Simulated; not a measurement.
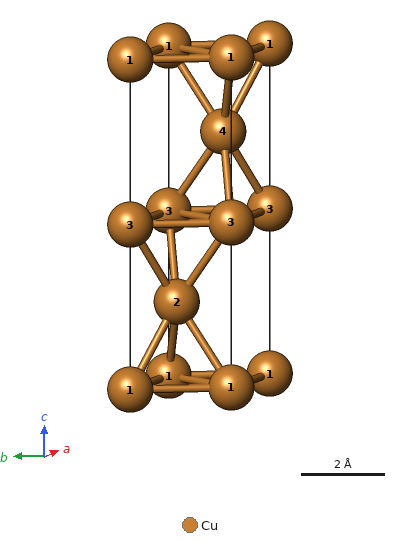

*The structure as given in the input (ball-and-stick view of the cell of the calculation, seen at an oblique angle; atoms are numbered from 1 in the order of the input).*

Near neighbours in the crystal (not all of them lie inside the picture): Cu has 12 Cu at 2.49 Å.

**Geometry relaxation of Cu (part 1 of 2)**

- system: Cu (4 atoms in the cell)
- method: DFT LDA, scalar-relativistic, plane waves, PAW, no spin polarisation

The structure derives from a Materials Project entry. It belongs to a series of runs on one base structure; here: cell and atoms relaxed tightly for response. Figures and captions count atoms from 1; the log counts them from 0 in places.

### Log
```
Engine: dft, x86_64-unknown-linux-gnu
Pseudopotentials: kind: paw
Pseudopotential: Cu, paw, valence charge 19, recommended cutoff 420 eV (normal), Cu.paw
Functional definition: SPW92
  exchange = slater_x
  correlation = pw_c
Crystal: 4 atoms, lattice volume = 43.582 Å³
Basis set: ecut = 420 eV, 825 PW (Γ)
Bands: 46, of which v1, the nominal top of the filled ones, is band 38 counted from 1 (37 counted from 0)
Symmetry: 24 space group operations
Space group: P63/mmc (ITA 194), of the structure as read, at distance tolerance 3.5e-5 Å
k-points: 148 of 1944
Non-local potential: Cu, projectors of the file, l = 0: 3, l = 1: 2, l = 2: 3, l = 3: 1
PAW form: soft (Blöchl's): semilocal exchange-correlation on the pseudo side does not see the compensation charge
PAW frozen core: Cu, regenerated for the run's functional, and the local potential with it (the file was generated under x = pbe(κ = 0.804, μ = 0.2195149727645171), c = pbe(β = 0.06672455060314922))
PAW one-centre angular grid: Cu, 590 points (default); XC on 64 Gauss nodes
Initial density: superposition of atomic densities (neutral atoms: chi_scale 0, normalization atom), corrected by the library's trained network
Initial wavefunctions: pseudopotential atomic-orbital guess
Functional: x = slater, c = lda
SCF iter   1: F=—  HF=-26222.940375 eV  |F-HF|=—  |Δ(HF+E_count)|=         —  Δρ=2.44e-2  dr2=1.15e-1  ethr=1.77e-3  ⟨swp⟩=5.1  Hψ=21261  notcnv=0  defer=141
preconditioner: auto → Kerker (q_TF=auto, 2.993 Å⁻¹)  [metal: Δε(μ)=0.024 eV  Ē_g=11.466 eV  σ=0.150 eV  W_gap=0.04  n_scr=12 (ndim 8)  ℏωp=37.3 eV  f_vac=0.000  D(μ)=1.27/eV (n_scr^D=4)]
SCF iter   2: F=—  HF=-26222.911636 eV  |F-HF|=—  |Δ(HF+E_count)|=   2.87e-2  Δρ=2.61e-3  dr2=1.00e-3  ethr=1.51e-4  ⟨swp⟩=2.0  Hψ=11890  notcnv=0  defer=249
SCF iter   3: F=—  HF=-26222.910795 eV  |F-HF|=—  |Δ(HF+E_count)|=   8.41e-4  Δρ=2.64e-3  dr2=1.20e-3  ethr=1.32e-6  ⟨swp⟩=2.1  Hψ=10183  notcnv=0  defer=249
SCF iter   4: F=—  HF=-26222.910401 eV  |F-HF|=—  |Δ(HF+E_count)|=   3.94e-4  Δρ=9.58e-4  dr2=1.52e-4  ethr=1.32e-6  ⟨swp⟩=2.3  Hψ=9825  notcnv=0  defer=249
SCF iter   5: F=—  HF=-26222.910363 eV  |F-HF|=—  |Δ(HF+E_count)|=   3.76e-5  Δρ=2.71e-4  dr2=1.46e-5  ethr=2.00e-7  ⟨swp⟩=1.2  Hψ=6808  notcnv=0  defer=249
SCF iter   6: F=—  HF=-26222.910369 eV  |F-HF|=—  |Δ(HF+E_count)|=   6.01e-6  Δρ=5.85e-5  dr2=7.15e-7  ethr=1.92e-8  ⟨swp⟩=1.0  Hψ=6556  notcnv=0  defer=249
SCF iter   7: F=—  HF=-26222.910369 eV  |F-HF|=—  |Δ(HF+E_count)|=   1.90e-7  Δρ=1.97e-5  dr2=1.61e-7  ethr=1.32e-10  ⟨swp⟩=7.9  Hψ=31012  notcnv=0
SCF iter   8: F=-26222.910369 eV  HF=-26222.910369 eV  |F-HF|=8.58e-9  |Δ(HF+E_count)|=   2.35e-8  Δρ=4.41e-6  dr2=1.15e-8  ethr=1.32e-10  ⟨swp⟩=3.7  Hψ=19491  notcnv=0
SCF 1 converged in 8 iterations: F = -26222.910369 eV  dr2 = 1.15e-8
  greatest PAW one-centre occupation: 1.000 electrons in one spin orbital (limit 2), on the Cu atom at site 0 (counted from 0), in its partial waves of l = 0
relax step   1: F+E_penalty+E_count = -26222.91036900 eV  Δ(F+E_penalty+E_count) = +0.000e0 eV  max|allowed force component| = 4.626e-18 eV/Å  Δτ_max = 0.0000 Å  P = +0.021 GPa  Ω = 43.582 Å³  (8 SCF iters, dr2 threshold 1.00e-7 eV, accepted)
Crystal: 4 atoms, lattice volume = 43.585 Å³
Initial density: handed on by an earlier stage of this run
Initial wavefunctions: those handed on with the density
iter 1 solved again at ethr=4.68e-10 eV; its pass at ethr=3.10e-3 eV (dr2=3.56e-7 eV) is discarded
SCF iter   1: F=—  HF=-26222.910384 eV  |F-HF|=—  |Δ(HF+E_count)|=         —  Δρ=3.60e-5  dr2=2.14e-7  ethr=4.68e-10  ⟨swp⟩=3.1  Hψ=30751  notcnv=0
preconditioner: auto → Kerker (q_TF=auto, 2.993 Å⁻¹)  [metal: Δε(μ)=0.031 eV  Ē_g=11.548 eV  σ=0.150 eV  W_gap=0.05  n_scr=12 (ndim 8)  ℏωp=37.3 eV  f_vac=0.000  D(μ)=1.23/eV (n_scr^D=4)]
iter 2 did not close the SCF: its close was put off for the readings that it lacked (scf_convergence_deferred on its scf_iter line)
SCF iter   2: F=-26222.910384 eV  HF=-26222.910384 eV  |F-HF|=2.23e-8  |Δ(HF+E_count)|=   6.33e-8  Δρ=1.67e-5  dr2=4.38e-8  ethr=2.82e-10  ⟨swp⟩=2.3  Hψ=9548  notcnv=0
iter 3 did not close the SCF: its close was put off for the readings that it lacked (scf_convergence_deferred on its scf_iter line)
SCF iter   3: F=-26222.910384 eV  HF=-26222.910384 eV  |F-HF|=1.02e-8  |Δ(HF+E_count)|=   1.28e-8  Δρ=6.14e-6  dr2=1.13e-8  ethr=5.77e-11  ⟨swp⟩=2.5  Hψ=10366  notcnv=0
iter 4 did not close the SCF: its close was put off for the readings that it lacked (scf_convergence_deferred on its scf_iter line)
SCF iter   4: F=-26222.910384 eV  HF=-26222.910384 eV  |F-HF|=7.06e-10  |Δ(HF+E_count)|=   1.55e-9  Δρ=1.94e-6  dr2=1.56e-9  ethr=1.48e-11  ⟨swp⟩=2.2  Hψ=9285  notcnv=0
iter 5 did not close the SCF: its close was put off for the readings that it lacked (scf_convergence_deferred on its scf_iter line)
SCF iter   5: F=-26222.910384 eV  HF=-26222.910384 eV  |F-HF|=2.91e-11  |Δ(HF+E_count)|=  3.42e-10  Δρ=3.00e-7  dr2=5.45e-11  ethr=2.05e-12  ⟨swp⟩=1.4  Hψ=7238  notcnv=0
SCF iter   6: F=-26222.910384 eV  HF=-26222.910384 eV  |F-HF|=3.64e-12  |Δ(HF+E_count)|=  1.82e-11  Δρ=1.43e-7  dr2=9.54e-12  ethr=1.00e-12  ⟨swp⟩=1.0  Hψ=14271  notcnv=0
SCF 2 converged in 6 iterations: F = -26222.910384 eV  dr2 = 9.54e-12
relax step   2: F+E_penalty+E_count = -26222.91038441 eV  Δ(F+E_penalty+E_count) = -1.541e-5 eV  max|allowed force component| = 9.541e-18 eV/Å  Δτ_max = 0.0000 Å  P = +0.011 GPa  Ω = 43.585 Å³  energy of the carried Pulay correction = -1.591e-6 eV  (6 SCF iters, dr2 threshold 1.01e-7 eV, accepted)
iter 1 solved again at ethr=1.63e-9 eV; its pass at ethr=3.10e-3 eV (dr2=1.24e-6 eV) is discarded
SCF iter   1: F=—  HF=-26222.910401 eV  |F-HF|=—  |Δ(HF+E_count)|=         —  Δρ=6.86e-5  dr2=5.31e-7  ethr=1.63e-9  ⟨swp⟩=3.1  Hψ=31396  notcnv=0
preconditioner: auto → Kerker (q_TF=auto, 2.993 Å⁻¹)  [metal: Δε(μ)=0.033 eV  Ē_g=11.549 eV  σ=0.150 eV  W_gap=0.05  n_scr=12 (ndim 8)  ℏωp=37.3 eV  f_vac=0.000  D(μ)=1.23/eV (n_scr^D=4)]
SCF iter   2: F=—  HF=-26222.910400 eV  |F-HF|=—  |Δ(HF+E_count)|=   2.22e-7  Δρ=3.73e-5  dr2=1.85e-7  ethr=6.99e-10  ⟨swp⟩=1.0  Hψ=6809  notcnv=0
iter 3 did not close the SCF: its close was put off for the readings that it lacked (scf_convergence_deferred on its scf_iter line)
SCF iter   3: F=-26222.910400 eV  HF=-26222.910400 eV  |F-HF|=6.85e-9  |Δ(HF+E_count)|=   5.83e-8  Δρ=5.99e-6  dr2=1.21e-8  ethr=2.44e-10  ⟨swp⟩=1.6  Hψ=9403  notcnv=0
iter 4 did not close the SCF: its close was put off for the readings that it lacked (scf_convergence_deferred on its scf_iter line)
SCF iter   4: F=-26222.910400 eV  HF=-26222.910400 eV  |F-HF|=5.01e-9  |Δ(HF+E_count)|=   1.10e-9  Δρ=3.97e-6  dr2=4.02e-9  ethr=1.59e-11  ⟨swp⟩=2.0  Hψ=9882  notcnv=0
iter 5 did not close the SCF: its close was put off for the readings that it lacked (scf_convergence_deferred on its scf_iter line)
SCF iter   5: F=-26222.910400 eV  HF=-26222.910400 eV  |F-HF|=8.00e-11  |Δ(HF+E_count)|=   1.33e-9  Δρ=5.85e-7  dr2=1.14e-10  ethr=5.29e-12  ⟨swp⟩=2.0  Hψ=9865  notcnv=0
SCF iter   6: F=-26222.910400 eV  HF=-26222.910400 eV  |F-HF|=3.64e-12  |Δ(HF+E_count)|=  2.18e-11  Δρ=1.26e-7  dr2=3.42e-12  ethr=1.00e-12  ⟨swp⟩=1.4  Hψ=14558  notcnv=0
SCF 3 converged in 6 iterations: F = -26222.910400 eV  dr2 = 3.42e-12
relax step   3: F+E_penalty+E_count = -26222.91040044 eV  Δ(F+E_penalty+E_count) = -1.602e-5 eV  max|allowed force component| = 9.252e-18 eV/Å  Δτ_max = 0.0000 Å  P = +0.012 GPa  Ω = 43.585 Å³  energy of the carried Pulay correction = -1.162e-6 eV  (6 SCF iters, dr2 threshold 4.63e-8 eV, accepted)
Crystal: 4 atoms, lattice volume = 43.590 Å³
iter 1 solved again at ethr=9.87e-10 eV; its pass at ethr=3.10e-3 eV (dr2=7.50e-7 eV) is discarded
SCF iter   1: F=—  HF=-26222.910397 eV  |F-HF|=—  |Δ(HF+E_count)|=         —  Δρ=5.05e-5  dr2=7.02e-7  ethr=9.87e-10  ⟨swp⟩=2.4  Hψ=25849  notcnv=0
preconditioner: auto → Kerker (q_TF=auto, 2.993 Å⁻¹)  [metal: Δε(μ)=0.033 eV  Ē_g=11.548 eV  σ=0.150 eV  W_gap=0.05  n_scr=12 (ndim 8)  ℏωp=37.3 eV  f_vac=0.000  D(μ)=1.23/eV (n_scr^D=4)]
SCF iter   2: F=—  HF=-26222.910397 eV  |F-HF|=—  |Δ(HF+E_count)|=   1.37e-7  Δρ=1.15e-5  dr2=4.93e-8  ethr=9.24e-10  ⟨swp⟩=2.4  Hψ=9453  notcnv=0
SCF iter   3: F=—  HF=-26222.910397 eV  |F-HF|=—  |Δ(HF+E_count)|=   2.33e-8  Δρ=7.20e-6  dr2=1.92e-8  ethr=6.49e-11  ⟨swp⟩=2.5  Hψ=9915  notcnv=0
SCF iter   4: F=—  HF=-26222.910397 eV  |F-HF|=—  |Δ(HF+E_count)|=   2.76e-9  Δρ=1.87e-6  dr2=5.20e-10  ethr=2.53e-11  ⟨swp⟩=2.0  Hψ=9260  notcnv=0
iter 5 did not close the SCF: its close was put off for the readings that it lacked (scf_convergence_deferred on its scf_iter line)
SCF iter   5: F=-26222.910397 eV  HF=-26222.910397 eV  |F-HF|=7.28e-12  |Δ(HF+E_count)|=   1.23e-9  Δρ=3.06e-7  dr2=3.27e-11  ethr=1.00e-12  ⟨swp⟩=2.0  Hψ=12138  notcnv=0
SCF iter   6: F=-26222.910397 eV  HF=-26222.910397 eV  |F-HF|=1.46e-11  |Δ(HF+E_count)|=  3.64e-12  Δρ=1.61e-7  dr2=7.20e-12  ethr=1.00e-12  ⟨swp⟩=2.0  Hψ=18974  notcnv=0
SCF 4 converged in 6 iterations: F = -26222.910397 eV  dr2 = 7.20e-12
  greatest PAW one-centre occupation: 1.000 electrons in one spin orbital (limit 2), on the Cu atom at site 2 (counted from 0), in its partial waves of l = 0
relax step   4: F+E_penalty+E_count = -26222.91039653 eV  Δ(F+E_penalty+E_count) = +3.909e-6 eV  max|allowed force component| = 9.252e-18 eV/Å  Δτ_max = 0.0000 Å  P = -0.012 GPa  Ω = 43.590 Å³  energy of the carried Pulay correction = -5.075e-6 eV  (6 SCF iters, dr2 threshold 3.94e-10 eV, accepted)
Crystal: 4 atoms, lattice volume = 43.587 Å³
iter 1 solved again at ethr=2.44e-10 eV; its pass at ethr=3.10e-3 eV (dr2=1.85e-7 eV) is discarded
SCF iter   1: F=—  HF=-26222.910399 eV  |F-HF|=—  |Δ(HF+E_count)|=         —  Δρ=2.51e-5  dr2=1.73e-7  ethr=2.44e-10  ⟨swp⟩=2.4  Hψ=25826  notcnv=0
SCF iter   2: F=—  HF=-26222.910399 eV  |F-HF|=—  |Δ(HF+E_count)|=   3.38e-8  Δρ=5.71e-6  dr2=1.20e-8  ethr=2.28e-10  ⟨swp⟩=2.4  Hψ=9387  notcnv=0
SCF iter   3: F=—  HF=-26222.910399 eV  |F-HF|=—  |Δ(HF+E_count)|=   5.67e-9  Δρ=3.55e-6  dr2=4.65e-9  ethr=1.58e-11  ⟨swp⟩=2.5  Hψ=9807  notcnv=0
SCF iter   4: F=—  HF=-26222.910399 eV  |F-HF|=—  |Δ(HF+E_count)|=  6.58e-10  Δρ=9.19e-7  dr2=1.24e-10  ethr=6.11e-12  ⟨swp⟩=2.0  Hψ=9304  notcnv=0
iter 5 did not close the SCF: its close was put off for the readings that it lacked (scf_convergence_deferred on its scf_iter line)
SCF iter   5: F=-26222.910399 eV  HF=-26222.910399 eV  |F-HF|=3.64e-12  |Δ(HF+E_count)|=  2.95e-10  Δρ=1.50e-7  dr2=7.62e-12  ethr=1.00e-12  ⟨swp⟩=2.1  Hψ=10133  notcnv=0
SCF iter   6: F=-26222.910399 eV  HF=-26222.910399 eV  |F-HF|=3.64e-12  |Δ(HF+E_count)|=  3.64e-12  Δρ=8.28e-8  dr2=1.88e-12  ethr=1.00e-12  ⟨swp⟩=2.0  Hψ=17841  notcnv=0
SCF 5 converged in 6 iterations: F = -26222.910399 eV  dr2 = 1.88e-12
relax step   5: F+E_penalty+E_count = -26222.91039857 eV  Δ(F+E_penalty+E_count) = -2.043e-6 eV  max|allowed force component| = 9.252e-18 eV/Å  Δτ_max = 0.0000 Å  P = -0.000 GPa  Ω = 43.587 Å³  energy of the carried Pulay correction = -3.131e-6 eV  (6 SCF iters, dr2 threshold 3.38e-10 eV, accepted)
Initial wavefunctions: pseudopotential atomic-orbital guess (no wavefunctions were taken with the density)
iter 1 solved again at ethr=8.30e-10 eV; its pass at ethr=3.10e-3 eV (dr2=6.31e-7 eV) is discarded
SCF iter   1: F=—  HF=-26222.910404 eV  |F-HF|=—  |Δ(HF+E_count)|=         —  Δρ=1.05e-6  dr2=7.22e-11  ethr=8.30e-10  ⟨swp⟩=4.1  Hψ=45665  notcnv=0
SCF iter   2: F=—  HF=-26222.910403 eV  |F-HF|=—  |Δ(HF+E_count)|=   4.79e-7  Δρ=8.53e-7  dr2=8.41e-11  ethr=1.00e-12  ⟨swp⟩=2.1  Hψ=12476  notcnv=0
SCF iter   3: F=—  HF=-26222.910403 eV  |F-HF|=—  |Δ(HF+E_count)|=    0.00e0  Δρ=2.76e-7  dr2=3.91e-12  ethr=1.00e-12  ⟨swp⟩=1.0  Hψ=6808  notcnv=0
SCF iter   4: F=—  HF=-26222.910403 eV  |F-HF|=—  |Δ(HF+E_count)|=  1.09e-11  Δρ=1.14e-7  dr2=2.37e-12  ethr=1.00e-12  ⟨swp⟩=1.0  Hψ=6808  notcnv=0
iter 5 did not close the SCF: its close was put off for the readings that it lacked (scf_convergence_deferred on its scf_iter line)
SCF iter   5: F=-26222.910403 eV  HF=-26222.910403 eV  |F-HF|=3.64e-12  |Δ(HF+E_count)|=  3.64e-12  Δρ=2.73e-8  dr2=1.42e-13  ethr=1.00e-12  ⟨swp⟩=1.0  Hψ=6808  notcnv=0
iter 6 did not close the SCF: its close was put off for the readings that it lacked (scf_convergence_deferred on its scf_iter line)
SCF iter   6: F=-26222.910403 eV  HF=-26222.910403 eV  |F-HF|=3.64e-12  |Δ(HF+E_count)|=  3.64e-12  Δρ=1.86e-8  dr2=8.35e-14  ethr=1.00e-12  ⟨swp⟩=1.0  Hψ=6808  notcnv=0
iter 7 did not close the SCF: its close was put off for the readings that it lacked (scf_convergence_deferred on its scf_iter line)
SCF iter   7: F=-26222.910403 eV  HF=-26222.910403 eV  |F-HF|=3.64e-12  |Δ(HF+E_count)|=    0.00e0  Δρ=1.24e-8  dr2=3.53e-14  ethr=1.00e-12  ⟨swp⟩=1.0  Hψ=6808  notcnv=0
iter 8 did not close the SCF: its close was put off for the readings that it lacked (scf_convergence_deferred on its scf_iter line)
SCF iter   8: F=-26222.910403 eV  HF=-26222.910403 eV  |F-HF|=3.64e-12  |Δ(HF+E_count)|=    0.00e0  Δρ=3.68e-9  dr2=3.11e-15  ethr=1.00e-12  ⟨swp⟩=1.0  Hψ=6808  notcnv=0
SCF iter   9: F=-26222.910403 eV  HF=-26222.910403 eV  |F-HF|=0.00e0  |Δ(HF+E_count)|=  3.64e-12  Δρ=3.20e-10  dr2=2.76e-17  ethr=1.00e-12  ⟨swp⟩=2.1  Hψ=17655  notcnv=0
SCF 6 converged in 9 iterations: F = -26222.910403 eV  dr2 = 2.76e-17
relax step   6: F+E_penalty+E_count = -26222.91040311 eV  Δ(F+E_penalty+E_count) = -4.543e-6 eV  max|allowed force component| = 3.469e-18 eV/Å  Δτ_max = 0.0000 Å  P = -0.000 GPa  Ω = 43.587 Å³  stress off target by 2.89e-4 GPa  SCF on the basis re-selected at this cell (its energy is not comparable with the rows above)  (9 SCF iters)
```

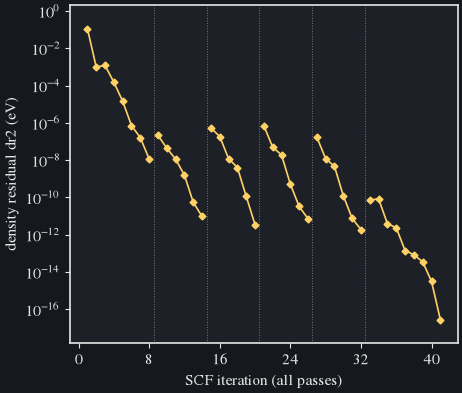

*Convergence of the self-consistent field: density residual dr2 against the SCF iteration. The dotted lines part the SCF passes of the relaxation: geometry steps, rejected trials and re-solves on a re-selected basis.*

The 6 passes take 6 to 9 iterations each, 41 in all.

The LDA cell relaxation behind this (4 atoms in its input) took 3.5 min of wall time on one thread of Intel Xeon at 2.5 GHz (Skylake/Cascade Lake), with a peak memory of 0.5 GiB. Launch command: `dft run input.yaml --threads 1 --pin off --max-ram 3072MiB --backend cpu --events-out ev --progress --plain --runs-dir out`. The host was shared with other jobs. The program was a development build.
